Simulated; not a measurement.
# KCoF₃: exchange against distance

KCoF₃ in the cubic space group Pm3̄m, a = 4.071 Å. The couplings belong to the antiferromagnetic state, computed with PBE+U (a plane-wave cutoff of 420 eV and 3 × 6 × 6 k-points for the magnetic cell of 10 atoms), with U = 3.5 eV on Co d; the moments are 2.58 μB on Co, counted near the atoms alone. They come from small turns of the moments, whose directions were held while everything else could respond. Energies follow E = −Σ J(ij) e(i)·e(j) over all i ≠ j (each pair enters twice) with unit vectors e; J > 0 favours parallel moments.

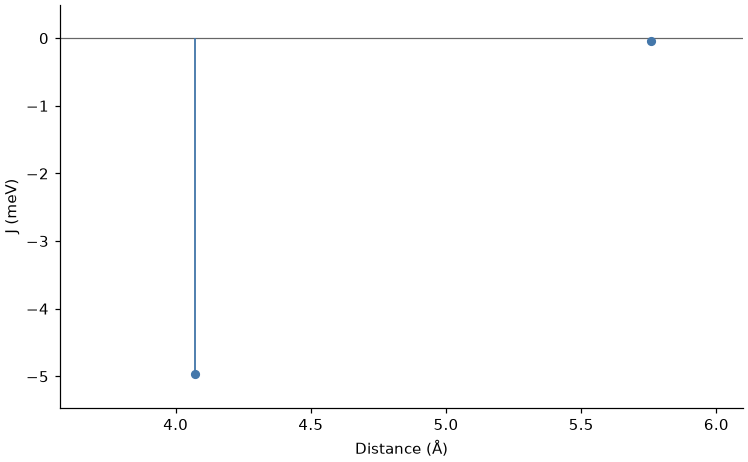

Pairs Co–Co at 4.07 Å (6 neighbours) have the strongest coupling: −4.97 meV, which favours antiparallel moments. No pair farther apart than 4.07 Å has more than a tenth of the largest coupling. As a check, the couplings were set against total energies of other collinear orders: the costliest of the three lies 63.5 meV a magnetic atom above this state in self-consistent runs, and 59.6 meV by the couplings. The measured Néel temperature is about 117 K (PMC9892507).

Wall times of the underlying runs (PBE+U, spin-polarised, KCoF3, cutoff 420 eV), all on 4 threads of AMD EPYC 9R14 (Zen 4), shared host:

| run | atoms | k-mesh | wall time |
| --- | --- | --- | --- |
| SCF | 5 | 6×6×6 | 17 s |
| SCF | 10 | 6×6×3 | 5.5 s |
| SCF | 10 | 6×3×6 | 9.7 s |
| SCF, exchange couplings and bands, from a saved state | 10 | 3×6×6 | 9 min |

Each time is that of one step. Some steps read the files of earlier runs, which need not all be listed here.
